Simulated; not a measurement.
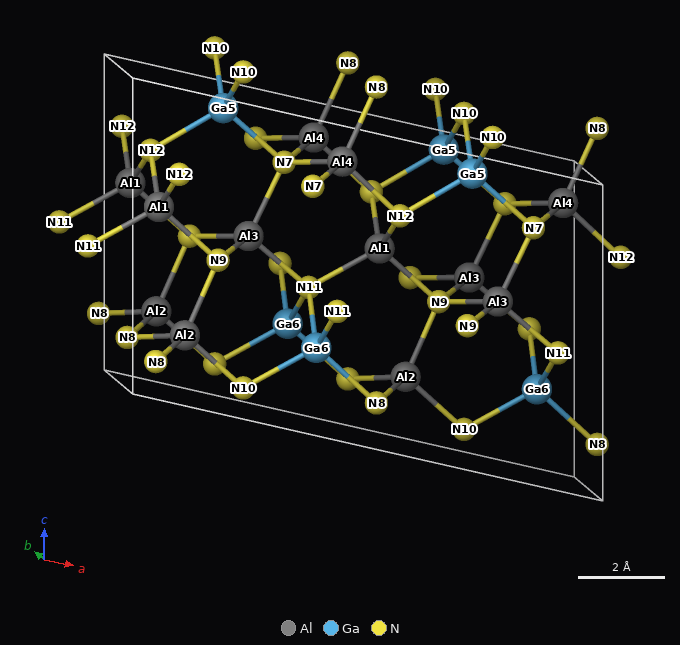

*The structure (ball-and-stick view of the cell 2 times as large as that of the calculation, set on its symmetry axes, seen slightly off an axis; bonded neighbours outside the cell are drawn too; atoms are numbered from 1 in the order of the input).*

# Run report: Al$_{2}$GaN$_{3}$, single-point calculation

The run: single-point calculation of Al$_{2}$GaN$_{3}$ (Cm, 12 atoms in the cell). Method and program: DFT PBE, scalar-relativistic, plane waves, PAW, no spin polarisation.

The structure derives from a Materials Project entry. It belongs to a series of runs on one base structure; here: band edges sought over the zone. Figures and captions count atoms from 1; the log counts them from 0 in places.

The input
```yaml
crystal:
  lattice:
    - [5.7894607505, -1.5791321493, -0.001389473]
    - [5.7894607505, 1.5791321493, -0.001389473]
    - [-1.9143666454, 0.0, 7.2299072435]
  atoms:
    - { symbol: Al, position: [0.9442146195, 0.9442146195, 0.3893336514] }
    - { symbol: Al, position: [0.8889051652, 0.8889051652, 0.7766727712] }
    - { symbol: Al, position: [0.2231076519, 0.2231076519, 0.4444276482] }
    - { symbol: Al, position: [0.5538924458, 0.5538924458, 0.1133710947] }
    - { symbol: Ga, position: [0.277157432, 0.277157432, 0.0577420501] }
    - { symbol: Ga, position: [0.6095513958, 0.6095513958, 0.7215632825] }
    - { symbol: "N", position: [0.1473034985, 0.1473034985, 0.1852465678] }
    - { symbol: "N", position: [0.4813652367, 0.4813652367, 0.8528476659] }
    - { symbol: "N", position: [0.8184266004, 0.8184266004, 0.5149745779] }
    - { symbol: "N", position: [0.7647622466, 0.7647622466, 0.9012390172] }
    - { symbol: "N", position: [0.0952499886, 0.0952499886, 0.5637051224] }
    - { symbol: "N", position: [0.431428719, 0.431428719, 0.2436775407] }
basis:
  ecutwfc: 420
  xc_grid: 2
kpoints:
  mp_grid: { grid: [8, 8, 4] }
  band_path: { path: [VBM, CBM], npoints: 2 }
hamiltonian:
  xc: pbe
scf:
  occupations: { method: gaussian, width: 0.01 }
output:
  forces: true
  stress: true
  eigenvalues: true
```

Launch command:
```bash
dft run input.yaml --threads 4 --pin off --max-ram 10240MiB --backend cpu --events-out ev --progress --plain --runs-dir out
```

Output
```
Engine: dft, aarch64-unknown-linux-gnu
Pseudopotentials: kind: paw
Pseudopotential: Al, paw, valence charge 3, recommended cutoff 420 eV (normal), Al.paw
Pseudopotential: Ga, paw, valence charge 13, recommended cutoff 420 eV (normal), Ga.paw
Pseudopotential: N, paw, valence charge 5, recommended cutoff 420 eV (normal), N.paw
Functional definition: PBE
  parameter kappa = 0.804
  parameter beta = 0.06672455060314922
  exchange = pbe_x(kappa = kappa, mu = beta*pi^2/3)
  correlation = pbe_c(beta = beta)
Crystal: 12 atoms, lattice volume = 132.188 Å³
Basis set: ecut = 420 eV, 2573 PW (Γ), exchange–correlation on 90×90×100 points (8 copies of the dense FFT grid, shifted against one another)
Bands: 46, of which v1, the nominal top of the filled ones, is band 34 counted from 1 (33 counted from 0)
Symmetry: 2 space group operations
Space group: Cm (ITA 8), of the structure as read, at distance tolerance 5.1e-5 Å
k-points: 78 of 256 (time reversal used)
Non-local potential: Al, projectors of the file, l = 0: 2, l = 1: 2, l = 2: 1
Non-local potential: Ga, projectors of the file, l = 0: 2, l = 1: 2, l = 2: 3, l = 3: 1
Non-local potential: N, projectors of the file, l = 0: 2, l = 1: 2, l = 2: 1
PAW form: soft (Blöchl's): semilocal exchange-correlation on the pseudo side does not see the compensation charge
PAW one-centre angular grid: Al, 110 points (default); XC on 64 Gauss nodes
PAW one-centre angular grid: Ga, 590 points (default); XC on 64 Gauss nodes
PAW one-centre angular grid: N, 110 points (default); XC on 64 Gauss nodes
Initial density: superposition of atomic densities (neutral atoms: chi_scale 0, normalization atom), corrected by the library's trained network
Initial wavefunctions: pseudopotential atomic-orbital guess
Functional: x = pbe(κ = 0.804, μ = 0.2195149727645171), c = pbe(β = 0.06672455060314922)
SCF iter   1: F=—  HF=-12032.771246 eV  |F-HF|=—  |Δ(HF+E_count)|=         —  Δρ=1.47e-3  dr2=5.94e-3  ethr=1.77e-3  ⟨swp⟩=6.3  Hψ=15189  notcnv=0  defer=84
preconditioner: auto → Resta (q_TF=auto, 2.442 Å⁻¹)  ε∞=4.2  [insulator: Δε(μ)=3.146 eV  Ē_g=14.929 eV  σ=0.010 eV  W_gap=1.00  n_scr=30 (ndim 8)  ℏωp=26.6 eV  f_vac=0.000  D(μ)=0.00/eV (n_scr^D=0)  ε∞_Penn≈4.2]
SCF iter   2: F=—  HF=-12032.770844 eV  |F-HF|=—  |Δ(HF+E_count)|=   4.02e-4  Δρ=8.11e-4  dr2=1.29e-3  ethr=8.73e-6  ⟨swp⟩=2.6  Hψ=7435  notcnv=0  defer=458
SCF iter   3: F=—  HF=-12032.770780 eV  |F-HF|=—  |Δ(HF+E_count)|=   6.37e-5  Δρ=3.23e-4  dr2=3.43e-4  ethr=1.90e-6  ⟨swp⟩=2.2  Hψ=5192  notcnv=0  defer=458
SCF iter   4: F=—  HF=-12032.770718 eV  |F-HF|=—  |Δ(HF+E_count)|=   6.15e-5  Δρ=9.76e-5  dr2=1.62e-5  ethr=5.04e-7  ⟨swp⟩=2.7  Hψ=5914  notcnv=0  defer=458
SCF iter   5: F=—  HF=-12032.770553 eV  |F-HF|=—  |Δ(HF+E_count)|=   1.65e-4  Δρ=5.09e-5  dr2=2.67e-6  ethr=2.39e-8  ⟨swp⟩=2.0  Hψ=5756  notcnv=0  defer=458
SCF iter   6: F=—  HF=-12032.770553 eV  |F-HF|=—  |Δ(HF+E_count)|=   1.29e-7  Δρ=1.69e-5  dr2=3.05e-7  ethr=3.93e-9  ⟨swp⟩=2.0  Hψ=5736  notcnv=0  defer=458
SCF iter   7: F=-12032.770553 eV  HF=-12032.770553 eV  |F-HF|=6.15e-9  |Δ(HF+E_count)|=   5.98e-8  Δρ=5.79e-6  dr2=3.52e-8  ethr=1.47e-10  ⟨swp⟩=11.3  Hψ=16174  notcnv=0
SCF 1 converged in 7 iterations: F = -12032.770553 eV  dr2 = 3.52e-8
  greatest PAW one-centre occupation: 0.995 electrons in one spin orbital (limit 2), on the Ga atom at site 5 (counted from 0), in its partial waves of l = 2
```

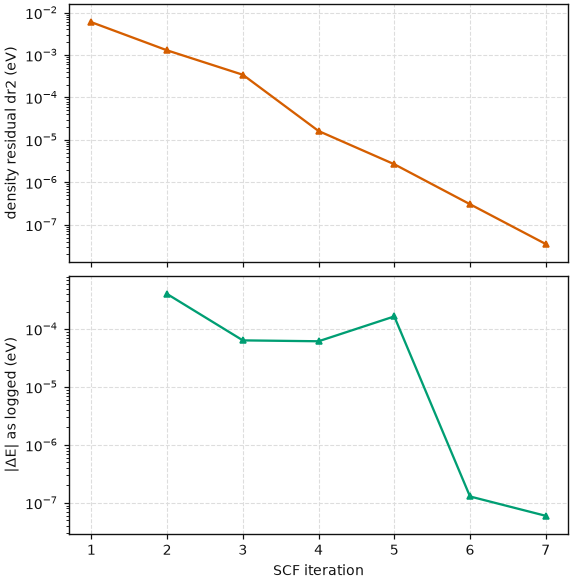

*Convergence of the self-consistent field: density residual dr2 and size of the energy change against the SCF iteration.*

The residual falls at every step.

```
NSCF: frozen V_eff on 68 k-points
NSCF: frozen V_eff on 68 k-points
NSCF: frozen V_eff on 68 k-points
NSCF: frozen V_eff on 68 k-points
NSCF: frozen V_eff on 26 k-points
NSCF: frozen V_eff on 5 k-points
NSCF: frozen V_eff on 5 k-points
NSCF: frozen V_eff on 5 k-points
NSCF: frozen V_eff on 5 k-points
NSCF: frozen V_eff on 5 k-points
NSCF: frozen V_eff on 3 k-points
SCF converged after 7 iterations
Free energy (F): -12032.770553 eV
Harris-Foulkes:  -12032.770553 eV  (|F-HF|=6.15e-9)
Internal energy: -12032.770553 eV  (E = F + TS)
E sigma→0 (E₀):  -12032.770553 eV
Fermi energy:    9.328766 eV
--- Per-component energies (eV) ---
  E_band       = 11.803202
  E_kinetic    = 1126.474766
  E_local      = -5923.274789  (includes V_loc(G=0)·N_el)
  E_nonlocal   = 1169.684900
  E_hartree    = 2652.294430
  E_xc         = -663.268759
  E_vxc        = -697.976947  (∫ρ·V_xc dr)
  E_paw        = -6620.941276  (= ΣΔE_a)
  E_vpaw       = -967.696186  (= ΣTr[D̂ρ^β])
  E_aug_tail   = 0.000511  (compensation charges beyond the density's cutoff)
  E_ewald      = -3773.740336
  E_smearing   = -0.000000  (= −TS)
  E_closure    = -0.000000  (closes the sum)
  Σ components = -12032.770553   (vs F -12032.770553, Δ=0.00e0)
--- Forces (eV/Å), atoms counted from 1 ---
  atom   1  Al    -0.00008592    -0.00000000     0.00001016
  atom   2  Al    -0.00006422     0.00000000     0.00018731
  atom   3  Al    -0.00014245     0.00000000     0.00021603
  atom   4  Al     0.00006570     0.00000000    -0.00008458
  atom   5  Ga     0.00003661    -0.00000000    -0.00019706
  atom   6  Ga     0.00034706    -0.00000000     0.00001518
  atom   7  N     -0.00020148    -0.00000000     0.00003270
  atom   8  N     -0.00036616    -0.00000000     0.00004222
  atom   9  N      0.00012286    -0.00000000     0.00004288
  atom  10  N      0.00017515     0.00000000    -0.00012386
  atom  11  N     -0.00005810     0.00000000    -0.00017987
  atom  12  N      0.00021649     0.00000000     0.00003805
  max |Σ_I F_I| component: 4.55e-5 eV/Å
--- Stress (GPa, compression-positive) ---
        0.004686       0.000000       0.000150
        0.000000       0.005696      -0.000000
        0.000219      -0.000000       0.004398
  P = ⅓ Tr σ = 0.0049 GPa (0.049 kbar)
--- Band table (eV; the first three rows and the last of 78) ---
  k-point 0: bands = ["-7.5336", "-6.6852", "-6.3654", "-6.1563", "-6.0239", "-5.5769", "-5.2439", "-5.1728", "-5.1674", "-5.0909", "-5.0506", "-5.0236", "-4.9856", "-4.4489", "-4.3686", "-4.1205", "1.5007", "2.2801", "2.7203", "3.3803", "3.5450", "5.0676", "5.0982", "6.0531", "6.1064", "6.5892", "6.6415", "6.7661", "6.8421", "6.8665", "6.9187", "7.6938", "7.7403", "7.7603", "10.8972", "12.8325", "13.0707", "13.4822", "13.7382", "13.9254", "15.8968", "16.2759", "16.8295", "17.0619", "17.6380", "18.1505"]
  k-point 1: bands = ["-7.4355", "-6.8303", "-6.4072", "-6.1666", "-6.0443", "-5.5278", "-5.2440", "-5.1726", "-5.1674", "-5.0990", "-5.0505", "-5.0235", "-4.9551", "-4.4077", "-4.3743", "-4.0507", "1.6517", "1.9403", "2.5610", "2.8346", "4.5087", "4.9365", "5.7770", "6.0468", "6.2306", "6.4085", "6.4423", "6.4766", "6.7385", "7.0044", "7.1259", "7.1647", "7.6410", "7.7209", "11.4623", "12.6521", "13.0726", "13.2016", "13.8857", "14.6360", "15.8231", "16.1335", "16.8052", "17.0491", "17.3454", "17.9251"]
  k-point 2: bands = ["-7.2018", "-7.1234", "-6.4292", "-6.1705", "-6.0551", "-5.4983", "-5.2441", "-5.1682", "-5.1674", "-5.1088", "-5.0505", "-5.0234", "-4.9328", "-4.3863", "-4.3660", "-3.9709", "1.6083", "2.1125", "2.2539", "2.4598", "5.3695", "5.5245", "5.8119", "6.0945", "6.1271", "6.1630", "6.2014", "6.4733", "6.5019", "6.5147", "7.2535", "7.3462", "7.4515", "7.6513", "12.3504", "12.3647", "12.8145", "12.9379", "14.5221", "14.7741", "15.9298", "16.3090", "16.5611", "16.8178", "17.0223", "17.2945"]
  k-point 77: bands = ["-7.0069", "-6.7290", "-6.6317", "-6.3772", "-6.0817", "-5.6397", "-5.2440", "-5.1671", "-5.1647", "-5.0952", "-5.0508", "-5.0232", "-5.0074", "-4.8757", "-4.2329", "-3.9598", "2.5220", "2.7201", "3.4667", "3.6063", "4.0476", "4.2979", "4.3533", "4.6749", "5.8142", "5.9452", "6.8128", "6.9332", "6.9519", "7.0351", "7.0770", "7.1486", "7.4966", "7.5670", "12.7581", "12.9156", "13.3561", "13.5473", "14.3038", "14.4033", "14.8356", "15.4185", "17.0328", "17.3436", "17.5086", "17.6103"]
```

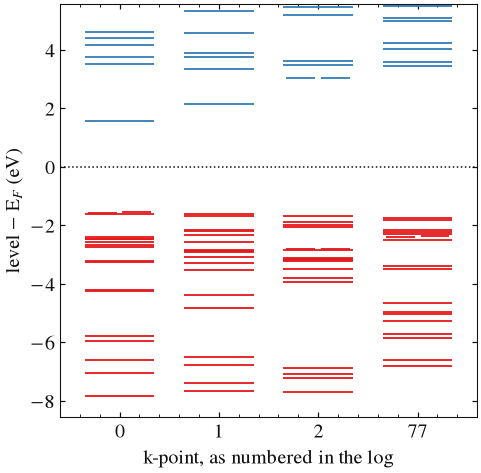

*Kohn–Sham levels near the Fermi level (dotted) at the few k-points that the log prints; levels within 0.02 eV of each other stand side by side.*

Among these points the highest filled and lowest empty levels are 3.14 eV apart, which is the gap on the mesh.

Results in brief

```tsv
quantity	value
outcome	converged
space group (tolerance 0.01 Å)	Cm (8)
electrons treated	68
free energy	−12032.7706 eV
Fermi energy	9.329 eV
gap on the k-point mesh	3.14 eV
gap on the band path	3.14 eV
pressure	0.00 GPa
largest force (length of the vector)	under 0.001 eV/Å
hardware	4 threads of Arm Neoverse V1, 24 GiB of memory available, shared host
wall time	40 s (CPU time 2.6 min)
peak memory	0.66 GiB
```
